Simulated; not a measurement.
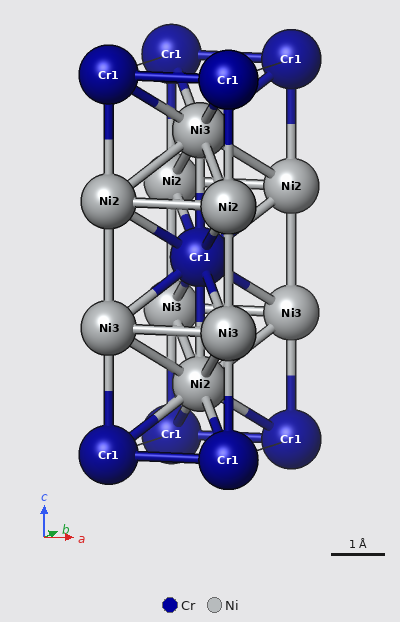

The structure (ball-and-stick view of the cell 2 times as large as that of the calculation, set on its symmetry axes, seen slightly off an axis; atoms are numbered from 1 in the order of the input). An atom can appear more than once, as a periodic image.

Single-point calculation of CrNi₂

- system: CrNi₂ (Immm, 3 atoms in the cell)
- method: DFT r2SCAN, scalar-relativistic, plane waves, PAW, no spin polarisation

The structure derives from a Materials Project entry. It belongs to a series of runs on one base structure; here: no spin polarisation. Figures and captions count atoms from 1; the log counts them from 0 in places.

## Input file
```yaml
crystal:
  lattice:
    - [-1.22427981, 1.76621008, 3.67618988]
    - [1.22427981, -1.76621008, 3.67618988]
    - [1.22427981, 1.76621008, -3.67618988]
  atoms:
    - { symbol: Cr, position: [0.0, 0.0, 0.0] }
    - { symbol: Ni, position: [0.66655583, 0.66655583, 0.0] }
    - { symbol: Ni, position: [0.33344417, 0.33344417, 0.0] }
basis:
  ecutwfc: 500
kpoints:
  mp_grid: { grid: [20, 20, 20] }
hamiltonian:
  xc: r2scan
scf:
  occupations: { method: gaussian, width: 0.1 }
  lower_state_search: "off"
output:
  forces: true
  stress: true
  eigenvalues: true
```

Run on 1 thread of INTEL XEON PLATINUM @ 2.30GHz (Emerald Rapids), 24 GiB of memory available, shared host.

Launch command:
```bash
dft run input.yaml --threads 1 --pin off --max-ram 2560MiB --backend cpu --events-out ev --progress --plain --runs-dir out
```

## Output
```
basis.fft_grid_basis auto: the FFT boxes are laid along the combinations [[1, 0, 1], [0, 1, 1], [0, 0, 1]] of the cell's own vectors, 3.532, 2.449 and 4.258 Å long. The dense box has 27×18×32 points. Along the cell's own vectors, as sized, it would have 32×32×32, 2.11 times as many. Of the 8 symmetry operations that the crystal satisfies within crystal.symmetry.tolerance (time reversal apart; of a slab, those that keep its plane) the dense box along the cell's own vectors carries 8, and the one as laid loses 6 of those. basis.fft_grid_basis: typed keeps the cell's own vectors: state it where this run's energies or levels are differenced outside the engine with another run's, or held beside a run that keeps those vectors.
Engine: dft, x86_64-unknown-linux-gnu
Pseudopotentials: kind: paw
Pseudopotential: Cr, paw, valence charge 14, recommended cutoff 500 eV (meta_gga), Cr.paw
Pseudopotential: Ni, paw, valence charge 18, recommended cutoff 500 eV (meta_gga), Ni.paw
Functional definition: r2SCAN
  parameter k0 = 0.174
  parameter k1 = 0.065
  parameter a1 = 4.9479
  exchange = r2scan_x(k0 = k0, k1 = k1, a1 = a1)
  correlation = r2scan_c
Crystal: 3 atoms, lattice volume = 31.797 Å³
Basis set: ecut = 500 eV, 811 PW (Γ), FFT grids on a1+a3, a2+a3, a3, exchange–correlation on 108×72×128 points (64 copies of the dense FFT grid, shifted against one another)
Bands: 30, of which v1, the nominal top of the filled ones, is band 25 counted from 1 (24 counted from 0)
Symmetry: 8 space group operations
Space group: Immm (ITA 71), of the structure as read, at distance tolerance 3.2e-5 Å
k-points: 1166 of 8000
Non-local potential: Cr, projectors of the file, l = 0: 3, l = 1: 2, l = 2: 3, l = 3: 1
Non-local potential: Ni, projectors of the file, l = 0: 3, l = 1: 2, l = 2: 3, l = 3: 1
PAW form: soft (Blöchl's): semilocal exchange-correlation on the pseudo side does not see the compensation charge
PAW frozen core: Cr, regenerated for the run's functional (the file was generated under x = pbe(κ = 0.804, μ = 0.2195149727645171), c = pbe(β = 0.06672455060314922))
PAW frozen core: Ni, regenerated for the run's functional (the file was generated under x = pbe(κ = 0.804, μ = 0.2195149727645171), c = pbe(β = 0.06672455060314922))
PAW one-centre angular grid: Cr, 590 points (default); XC on 160 Gauss nodes
PAW one-centre angular grid: Ni, 590 points (default); XC on 160 Gauss nodes
Initial density: superposition of atomic densities (neutral atoms: chi_scale 0, normalization atom), corrected by the library's trained network
Initial wavefunctions: pseudopotential atomic-orbital guess
Functional: x = r2scan, c = r2scan; τ floored in thin density (d = 2e-4 eV/Å³)
SCF iter   1: F=-15070.532933 eV  HF=-15073.026340 eV  |F-HF|=2.49e0  |Δ(HF+E_count)|=         —  Δρ=8.99e-2  dr2=2.77e0  dr2_τ=1.53e-1  ethr=1.77e-3  ⟨swp⟩=4.8  Hψ=120397  notcnv=0
preconditioner: auto → Kerker (q_TF=auto, 2.942 Å⁻¹)  [metal: Δε(μ)=0.001 eV  Ē_g=5.063 eV  σ=0.100 eV  W_gap=0.01  n_scr=10 (ndim 8)  ℏωp=33.6 eV  f_vac=0.000  D(μ)=2.21/eV (n_scr^D=20)]
SCF iter   2: F=-15048.265181 eV  HF=-15074.029444 eV  |F-HF|=2.58e1  |Δ(HF+E_count)|=    1.00e0  Δρ=2.90e-1  dr2=2.65e1  dr2_τ=4.24e-1  ethr=1.77e-3  ⟨swp⟩=3.2  Hψ=77681  notcnv=0  defer=540  recentre
SCF iter   3: F=-15072.739262 eV  HF=-15072.983046 eV  |F-HF|=2.44e-1  |Δ(HF+E_count)|=    1.05e0  Δρ=2.89e-2  dr2=2.76e-1  dr2_τ=2.65e-3  ethr=1.77e-3  ⟨swp⟩=3.5  Hψ=70642  notcnv=0  defer=514
SCF iter   4: F=-15072.931155 eV  HF=-15072.970935 eV  |F-HF|=3.98e-2  |Δ(HF+E_count)|=   1.21e-2  Δρ=1.29e-2  dr2=3.96e-2  dr2_τ=1.02e-3  ethr=5.52e-4  ⟨swp⟩=2.0  Hψ=53162  notcnv=0  defer=439
SCF iter   5: F=-15072.920927 eV  HF=-15072.971304 eV  |F-HF|=5.04e-2  |Δ(HF+E_count)|=   3.69e-4  Δρ=1.36e-2  dr2=5.54e-2  dr2_τ=9.67e-4  ethr=7.93e-5  ⟨swp⟩=2.0  Hψ=47216  notcnv=0  defer=439
SCF iter   6: F=-15072.967475 eV  HF=-15072.969347 eV  |F-HF|=1.87e-3  |Δ(HF+E_count)|=   1.96e-3  Δρ=2.38e-3  dr2=2.05e-3  dr2_τ=3.89e-5  ethr=7.93e-5  ⟨swp⟩=2.0  Hψ=44435  notcnv=0  defer=439
SCF iter   7: F=-15072.968839 eV  HF=-15072.969314 eV  |F-HF|=4.75e-4  |Δ(HF+E_count)|=   3.26e-5  Δρ=1.18e-3  dr2=5.21e-4  dr2_τ=8.94e-6  ethr=4.10e-6  ⟨swp⟩=1.7  Hψ=40785  notcnv=0  defer=439
SCF iter   8: F=-15072.969177 eV  HF=-15072.969299 eV  |F-HF|=1.22e-4  |Δ(HF+E_count)|=   1.47e-5  Δρ=5.95e-4  dr2=1.31e-4  dr2_τ=1.91e-6  ethr=1.04e-6  ⟨swp⟩=1.3  Hψ=39664  notcnv=0  defer=439
SCF iter   9: F=-15072.969290 eV  HF=-15072.969294 eV  |F-HF|=3.72e-6  |Δ(HF+E_count)|=   5.33e-6  Δρ=1.10e-4  dr2=4.02e-6  dr2_τ=4.68e-8  ethr=2.62e-7  ⟨swp⟩=1.3  Hψ=39741  notcnv=0  defer=439
SCF iter  10: F=-15072.969299 eV  HF=-15072.969300 eV  |F-HF|=2.33e-7  |Δ(HF+E_count)|=   5.54e-6  Δρ=2.81e-5  dr2=2.70e-7  dr2_τ=8.51e-9  ethr=8.04e-9  ⟨swp⟩=2.0  Hψ=53764  notcnv=0  defer=439
SCF iter  11: F=-15072.969300 eV  HF=-15072.969300 eV  |F-HF|=3.54e-8  |Δ(HF+E_count)|=   1.04e-8  Δρ=1.10e-5  dr2=4.05e-8  dr2_τ=1.50e-9  ethr=2.00e-10  ⟨swp⟩=7.3  Hψ=159008  notcnv=0
SCF 1 converged in 11 iterations: F = -15072.969300 eV  dr2 = 4.05e-8
  greatest PAW one-centre occupation: 1.001 electrons in one spin orbital (limit 2), on the Ni atom at site 2 (counted from 0), in its partial waves of l = 1
```

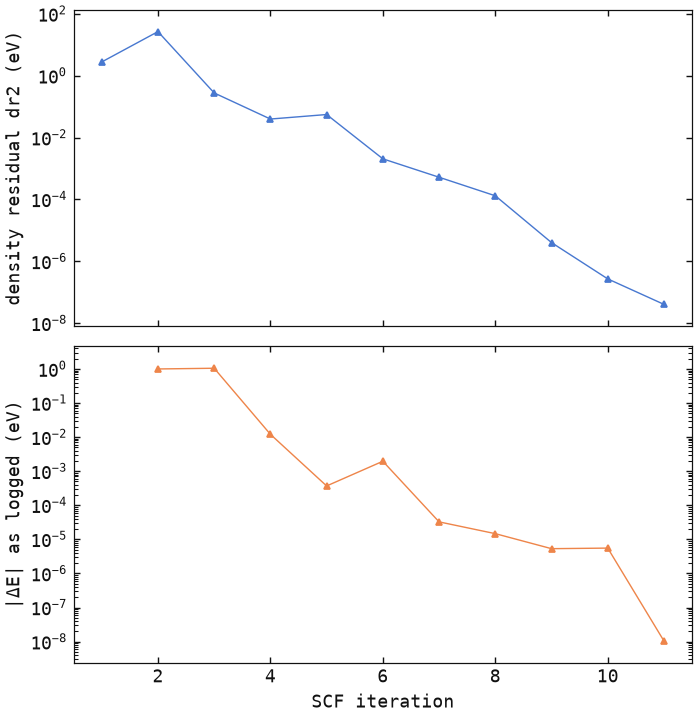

Convergence of the self-consistent field: density residual dr2 and size of the energy change against the SCF iteration. The residual comes down, with one marked jump up, by a factor of about 10, at step 2.

```
SCF converged after 11 iterations
Free energy (F): -15072.969300 eV
Harris-Foulkes:  -15072.969300 eV  (|F-HF|=3.54e-8)
Internal energy: -15072.954527 eV  (E = F + TS)
E sigma→0 (E₀):  -15072.961913 eV
Entropy (-TS):   -0.014773 eV (-4.924 meV/atom)
Fermi energy:    19.619876 eV
--- Per-component energies (eV) ---
  E_band       = -731.003739
  E_kinetic    = 910.546433
  E_local      = -8004.448786  (includes V_loc(G=0)·N_el)
  E_nonlocal   = 1354.384224
  E_hartree    = 3388.393477
  E_xc         = -297.173556
  E_vxc        = -437.464312  (∫ρ·V_xc dr)
  E_paw        = -4486.788118  (= ΣΔE_a)
  E_vpaw       = -1361.212273  (= ΣTr[D̂ρ^β])
  E_aug_tail   = 0.000726  (compensation charges beyond the density's cutoff)
  E_vtau       = 30.404014  (kinetic-family band-sum trace: ∫τ·v_τ [+ j·A + Jᵃ·Aᵃ] dr)
  E_ewald      = -7936.996463
  E_core_change = -0.872465  (= ΣΔE_core)
  E_smearing   = -0.014773  (= −TS)
  E_closure    = 0.000000  (closes the sum)
  Σ components = -15072.969300   (vs F -15072.969300, Δ=0.00e0)
--- Forces (eV/Å), atoms counted from 1 ---
  atom   1  Cr     0.00000000     0.00000000    -0.00000000
  atom   2  Ni     0.00000000    -0.00000000    -0.04134622
  atom   3  Ni     0.00000000     0.00000000     0.04134622
  max |Σ_I F_I| component: 8.67e-19 eV/Å
--- Stress (GPa, compression-positive) ---
       -0.320874      -0.000000       0.000000
       -0.000000      -0.114002      -0.000000
        0.000000      -0.000000      -1.366732
  P = ⅓ Tr σ = -0.6005 GPa (-6.005 kbar)
--- Band table (eV; the first three rows and the last of 1166) ---
  k-point 0: bands = ["-87.5366", "-87.5043", "-55.2200", "-46.5616", "-46.5074", "-46.4471", "-46.3981", "-46.2846", "-46.2467", "-25.4112", "-25.3216", "-24.8791", "10.0320", "15.7439", "15.9552", "15.9683", "15.9806", "16.8842", "16.9751", "17.4844", "17.5286", "18.0025", "18.1863", "18.3154", "18.8964", "18.9775", "20.6545", "21.0907", "25.0935", "26.3812"]
  k-point 1: bands = ["-87.5360", "-87.5043", "-55.2176", "-46.5612", "-46.5067", "-46.4465", "-46.3988", "-46.2873", "-46.2507", "-25.4092", "-25.3201", "-24.8965", "10.1400", "15.7639", "15.9608", "15.9711", "16.0020", "16.8638", "16.9488", "17.4616", "17.5624", "17.9179", "18.1862", "18.3005", "18.9962", "19.0226", "20.6073", "21.0623", "25.1629", "26.3025"]
  k-point 2: bands = ["-87.5341", "-87.5042", "-55.2107", "-46.5600", "-46.5045", "-46.4449", "-46.4010", "-46.2952", "-46.2621", "-25.4035", "-25.3159", "-24.9470", "10.4590", "15.8122", "15.9534", "15.9745", "16.0656", "16.8364", "16.8689", "17.3764", "17.6654", "17.7915", "18.2008", "18.2909", "19.0525", "19.2425", "20.4815", "20.9713", "25.3377", "26.1348"]
  k-point 1165: bands = ["-87.5293", "-87.5116", "-55.2211", "-46.5170", "-46.5155", "-46.4896", "-46.3901", "-46.2907", "-46.2406", "-25.4172", "-25.3208", "-24.8788", "12.6864", "13.1398", "14.4539", "15.1906", "16.4829", "16.8874", "17.3074", "17.8339", "17.9012", "18.1563", "18.4572", "18.4580", "18.9069", "20.4561", "20.6934", "21.0035", "21.1601", "22.0089"]
```

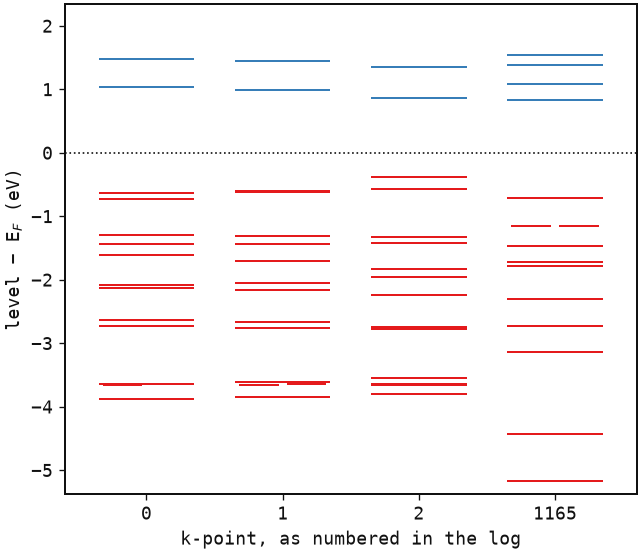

Kohn–Sham levels near the Fermi level (dotted) at the few k-points that the log prints; levels within 0.02 eV of each other stand side by side. The system is metallic on the full mesh.

## Key numbers

```csv
quantity,value
outcome,converged
space group (tolerance 0.01 Å),Immm (71)
electrons treated,50
free energy,−15072.9693 eV
Fermi energy,19.620 eV
gap on the k-point mesh,none (metallic)
pressure,−0.60 GPa
largest force (length of the vector),0.041 eV/Å
wall time,73 s
peak memory,1.3 GiB
```

The run has no spin polarisation, so a magnetic state may lie lower.
